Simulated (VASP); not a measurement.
## V2CuS4: energy above the lowest point against volume scale, fitted and tested on a withheld row

System: V2CuS4, 4 V, 2 Cu and 8 S in the cell, space group Fd-3m. From the study “V2CuS4 with PBEsol + U: from relaxation to properties”.

Method: PBEsol, DFT+U (Cu d 5 eV, V d 4 eV), spin-polarised from a ferromagnetic start; plane waves and PAW (V_sv, Cu, S) (VASP 6.6.1). Settings shared by all rows: PAW datasets (V_sv, Cu, S), PAW release PBE 64, 4×4×4 k-mesh, ENCUT 400 eV, ISMEAR 0, SIGMA 0.05 eV, starting moments on Cu, S and V, summing to 5.65 μB. The run is spin-polarised, with a total moment of 6.04 μB a cell. Only the typed magnetic starts were tried, so the magnetic ground state may differ and with it the other results. No search among competing phases was made, and a listed structure need not be the one stable at ambient conditions. All values are for a static lattice at zero temperature.

Results; the value marked ? is withheld:

| volume scale | energy above the lowest point (meV/atom) |
| --- | --- |
| 0.94 | ? |
| 0.96 | 11.78 |
| 0.98 | 3.37 |
| 1 | 0.00 |
| 1.02 | 0.96 |
| 1.04 | 6.15 |
| 1.06 | 14.82 |

**Question.** Fit the rows given and predict the energy above the lowest point at volume scale = 0.94.

**Law.** Energy against volume follows the Birch–Murnaghan form, which is a polynomial in the Eulerian strain: third order, a cubic in t = (V/1)^(−2/3) − 1. In symbols, E = c0 + c1 t + c2 t² + c3 t³, with energy above the lowest point in meV/atom.

**Fit.** Least squares on 6 rows gives c0 = -0.039547, c1 = 82.6619, c2 = 12482 and c3 = 1819.49.

| volume scale | t | computed | fit | computed − fit |
| --- | --- | --- | --- | --- |
| 0.96 | 0.027588 | 11.78 | 11.779 | 0.001 |
| 0.98 | 0.01356 | 3.37 | 3.381 | -0.011 |
| 1 | 0 | 0.00 | -0.040 | 0.040 |
| 1.02 | -0.013115 | 0.96 | 1.019 | -0.059 |
| 1.04 | -0.025808 | 6.15 | 6.110 | 0.040 |
| 1.06 | -0.038101 | 14.82 | 14.830 | -0.010 |

The slope vanishes at t = -0.003314, so the minimum lies at V = 1 × (1 + t)^(−3/2) = 1.005.

**Prediction.** At volume scale = 0.94, t = 0.042113, so the law predicts 25.714 meV/atom. The computed value is 25.71 meV/atom, within one unit of its last digit of the prediction. The row lies beyond the fitted rows, so this is an extrapolation. The miss is of the size of the rounding of the printed values.

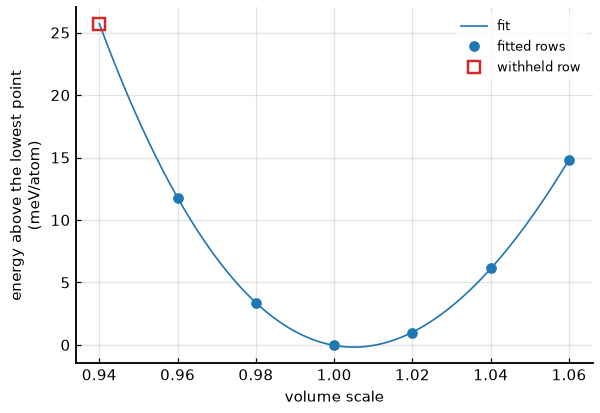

The rows, the fitted law and the withheld row.

Wall times in the study that this comes from, which may hold more runs than are used here (VASP, SCF, PBEsol+U, spin-polarised, V2CuS4, 14 atoms, k-mesh 4×4×4, cutoff 400 eV): 7 runs, 48 to 57 s each, on 8 MPI ranks of Intel Xeon 6975P-C (Granite Rapids), shared host.

[Hosts, paths, dates, database ids (printed as entryN), source tags and the programs' standing remarks are cut or masked in the printed files.]

[A measured line is paired with the nearest computed mode of its activity, which favours agreement.]

[In band tables of VASP the shares of atoms and orbitals are scaled to a sum of 1 inside the atoms' spheres.]
